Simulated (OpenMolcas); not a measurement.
## Single-point calculation of AlCl₂F (part 1 of 2)

The run: single-point calculation of AlCl₂F, multiplicity 3. Method and program: SVWN5/def2-SVPD, UKS (OpenMolcas 26.06).

The geometry is that of the parent species in another charge or spin state. The geometry comes from this level: PBE0-D4/def2-TZVP.

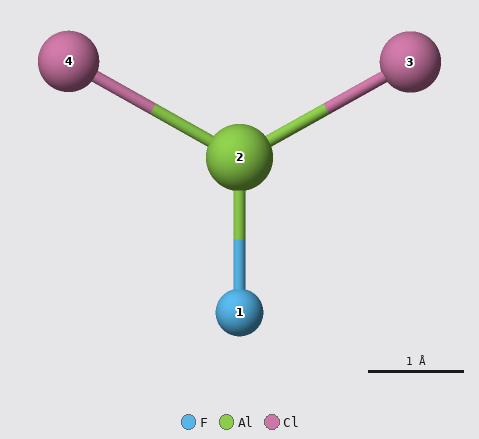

Fig. 1: The structure as given in the input (ball-and-stick view, seen on its broad side; atoms are numbered from 1 in the order of the input). Sticks mark near contacts. Bond lengths as drawn: Al–Cl 2.06 Å and Al–F 1.63 Å.

Results in brief:

| quantity | value |
| --- | --- |
| outcome | converged |
| total energy | −1257.600370 hartree |
| basis functions | 101 |
| ⟨S²⟩ | 2.001 |
| dipole moment | 1.89 debye |
| hardware | 1 thread of Arm Neoverse V1, 24 GiB of memory available, shared host |
| wall time | 59 s |
| peak memory | 0.57 GiB |

Input:
```
* AlCl2F Kohn-Sham DFT
&GATEWAY
BasLib = $CurrDir
Coord
4
angstrom
F        0.087420       0.388220       1.682350
Al       0.004800       0.021530       0.093600
Cl       1.223040      -1.463690      -0.663450
Cl      -1.315270       1.053930      -1.112510
Basis = def2-SVPD
Group = NoSym
&SEWARD
GridInput
Grid=UltraFine
End of Grid
&SCF
UHF
Spin = 3
KSDFT = SVWN5
Thresholds = 1e-10 1e-07 1e-07 1e-05
PrOrbitals = 1 1
```

Launched with:
```bash
export MOLCAS_MEM=1860
pymolcas job.inp > job.log
```

Log:
```
--- Start Module: gateway ---

                                              &GATEWAY

                       available to each process: 1.9 GB of memory, 1 thread

 Basis Set     1 Label: F.DEF2-SVPD
 Basis set is read from library:.
 basistype.tbl is not found

 Basis Set     2 Label: AL.DEF2-SVPD
 Basis set is read from library:.
 basistype.tbl is not found

 Basis Set     3 Label: CL.DEF2-SVPD
 Basis set is read from library:.
 basistype.tbl is not found

++    Symmetry information:
      ---------------------

                    Character Table for C1

                             E
                    a        1  x, y, xy, Rz, z, xz, Ry, yz, Rx, I
--

++    Basis set information:
      ----------------------

      Basis set label: F.DEF2-SVPD.........

      Electronic valence basis set:
      ------------------
      Associated Effective Charge   9.000000 au
      Associated Actual Charge      9.000000 au
      Nuclear Model: Point charge

      Shell  nPrim  nBasis  Cartesian Spherical Contaminant
         s       8       4        X
         p       5       3        X
         d       2       2                 X

      Basis set label: AL.DEF2-SVPD.........

      Electronic valence basis set:
      ------------------
      Associated Effective Charge  13.000000 au
      Associated Actual Charge     13.000000 au
      Nuclear Model: Point charge

      Shell  nPrim  nBasis  Cartesian Spherical Contaminant
         s      11       5        X
         p       7       3        X
         d       2       2                 X

      Basis set label: CL.DEF2-SVPD.........

      Electronic valence basis set:
      ------------------
      Associated Effective Charge  17.000000 au
      Associated Actual Charge     17.000000 au
      Nuclear Model: Point charge

      Shell  nPrim  nBasis  Cartesian Spherical Contaminant
         s      11       5        X
         p       8       4        X
         d       2       2                 X
--

++    Molecular structure info:
      -------------------------

                    ************************************************
                    **** Cartesian Coordinates / bohr, angstrom ****
                    ************************************************

     Center  Label                x              y              z                     x              y              z
        1      F1               0.165200       0.733629       3.179181              0.087420       0.388220       1.682350
        2      AL2              0.009071       0.040686       0.176878              0.004800       0.021530       0.093600
        3      CL3              2.311211      -2.765973      -1.253739              1.223040      -1.463690      -0.663450
        4      CL4             -2.485500       1.991639      -2.102339             -1.315270       1.053930      -1.112510

                    ***************************************
                    *    InterNuclear Distances / bohr    *
                    ***************************************

               1 F1            2 AL2           3 CL3           4 CL4
    1 F1       0.000000
    2 AL2      3.085185        0.000000
    3 CL3      6.041801        3.901775        0.000000
    4 CL4      6.041792        3.901786        6.809070        0.000000

                    *******************************************
                    *    InterNuclear Distances / angstrom    *
                    *******************************************

               1 F1            2 AL2           3 CL3           4 CL4
    1 F1       0.000000
    2 AL2      1.632610        0.000000
    3 CL3      3.197183        2.064730        0.000000
    4 CL4      3.197179        2.064736        3.603205        0.000000
--

            Nuclear Potential Energy            244.29536169 au

--- Stop Module: gateway /rc=_RC_ALL_IS_WELL_ ---

--- Start Module: seward ---

                                              &SEWARD

                       available to each process: 1.9 GB of memory, 1 thread

               SEWARD will generate:
                  Multipole Moment integrals up to order  2
                  Kinetic Energy integrals
                  Nuclear Attraction integrals (point charge)
                  One-Electron Hamiltonian integrals
                  Velocity integrals
                  Orbital angular momentum around ( -0.0234  -0.1039  -0.4502 )
                  Velocity quadrupole around ( -0.0234  -0.1039  -0.4502 )
                  Two-Electron Repulsion integrals

                   Integrals are discarded if absolute value <: 1.00E-14
                   Integral cutoff threshold is set to       <: 1.00E-16

            Nuclear Potential Energy            244.29536169 au

      Basis set specifications :
      Symmetry species         a
      Basis functions          101

--- Stop Module: seward /rc=_RC_ALL_IS_WELL_ ---
--- Module seward spent 3 seconds ---

--- Start Module: scf ---

                                                &SCF

                       available to each process: 1.9 GB of memory, 1 thread

++    Input section:
      --------------

      Header of the integral files:

      Cartesian coordinates in angstrom:
      -----------------------------------------------------
      No.  Label        X            Y            Z
      -----------------------------------------------------
       1   F1         0.08742000   0.38822000   1.68235000
       2   AL2        0.00480000   0.02153000   0.09360000
       3   CL3        1.22304000  -1.46369000  -0.66345000
       4   CL4       -1.31527000   1.05393000  -1.11251000
      -----------------------------------------------------
      Nuclear repulsion energy =  244.29536169
--

++    Orbital specifications:
      -----------------------

      Symmetry species               1
                                     a
      Frozen orbitals                0
      Start temperature = 0.500
      End temperature   = 0.010
      Temperature Factor= 0.460
      Deleted orbitals               0
      Total number of orbitals     101
      Number of basis functions    101
--

      Molecular charge                           0.000

      Numerical integration parameters
      --------------------------------
      Radial quadrature type:                         MHL
      Size of radial grid:                            99
      Lebedev angular grid:                           41
      Angular grid pruned with the crowding factor:  1.00E+10
                                 and fading factor:  1.00E+01
      Screening threshold for integral computation:   1.00E-11
      Radial quadrature accuracy:                     1.00E-25
      Maximum batch size:                             128
      AO values are stored on disk
      The same grid will be used for all iterations.

      DFT functional specifications
      -----------------------------
      Using Libxc version: 6.2.2
      Please cite the following reference:
      S. Lehtola, C. Steigemann, M. J.T. Oliveira, and M. A.L. Marques.,  SoftwareX 7, 1–5 (2018) doi:10.1016/j.softx.2017.11.002

      * Slater exchange
        - P. A. M. Dirac.,  Math. Proc. Cambridge Philos. Soc. 26, 376 (1930) doi:10.1017/S0305004100016108
        - F. Bloch.,  Z. Phys. 57, 545 (1929) doi:10.1007/BF01340281
      * Vosko, Wilk & Nusair (VWN5)

++    Optimization specifications:
      ----------------------------

      SCF Algorithm: Conventional USCF
      D(i)-D(i-1) density differences are used
      Number of density matrices in core                 5
      Maximum number of NDDO SCF iterations            400
      Maximum number of HF SCF iterations              400
      Threshold for SCF energy change             1.00E-10
      Threshold for density matrix                1.00E-07
      Threshold for Fock matrix                   1.00E-07
      Threshold for linear dependence             1.00E-09
      Threshold at which DIIS is turned on        1.50E-01
      Maximum depth in the DIIS procedure                5
      Maximum depth in the BFGS Hessian update          30
      Threshold at which QNR/C2DIIS is turned on  7.50E-02
      Threshold for Norm(delta) (QNR/C2DIIS)      1.00E-05
      All orbitals punched on: UHFORB
--

      Input vectors read from INPORB
      Orbital file label: *Guess orbitals

++ Convergence information
                               UHF SVWN5      iterations: Energy and convergence statistics

Iter     Tot. SVWN5      One-elec.       Two-elec.     Energy      Max Dij or  Max Fij      DNorm      TNorm      AccCon     Time
         Energy          Energy          Energy        Change      Delta Norm                                                in Sec.

 The total and one-electron energies are shifted by a value of      1000. a.u.

   1  -255.435310724 -1305.686275614   805.955603197   0.00E+00    3.06E-01*   6.30E-01*    1.24E+01   2.44E+02   None         1.
   2  -251.932164019 -1269.001562706   772.774036994   3.50E+00*   3.06E-01*   1.85E-03*    1.16E+02   2.38E+02   EDIIS        1.
   3  -256.313473790 -1306.339259701   805.730424218  -4.38E+00*   7.69E-01*   1.91E-01*    2.13E+01   2.44E+02   EDIIS        1.
   4  -254.721060293 -1310.039779123   811.023357137   1.59E+00*   6.77E-02*   1.68E-01*    2.23E+01   2.46E+02   EDIIS        1.
   5  -257.564270374 -1314.739279076   812.879647009  -2.84E+00*   1.95E-01*   5.02E-02*    1.66E+01   2.45E+02   EDIIS        1.
   6  -257.187189065 -1309.720718937   808.238168179   3.77E-01*   9.68E-02*   2.37E-02*    1.84E+00   2.45E+02   EDIIS        1.
   7  -257.590316359 -1310.764923657   808.879245605  -4.03E-01*   2.23E-01*   1.94E-02*    1.72E+00   2.45E+02   EDIIS        1.
   8  -257.577446965 -1314.592659298   812.719850640   1.29E-02*   2.22E-01*   2.21E-02*    1.06E+00   2.45E+02   EDIIS        1.
   9  -257.589791479 -1312.992233260   811.107080088  -1.23E-02*   2.82E-01*   1.76E-02*    7.71E-01   2.45E+02   EDIIS        1.
  10  -257.588786288 -1311.404215488   809.520067507   1.01E-03*   7.58E-01*   1.49E-02*    7.11E-01   2.45E+02   EDIIS        1.

       Fermi aufbau procedure completed!
      nOcc(alpha)=   29
      nOcc(beta) =   27
```
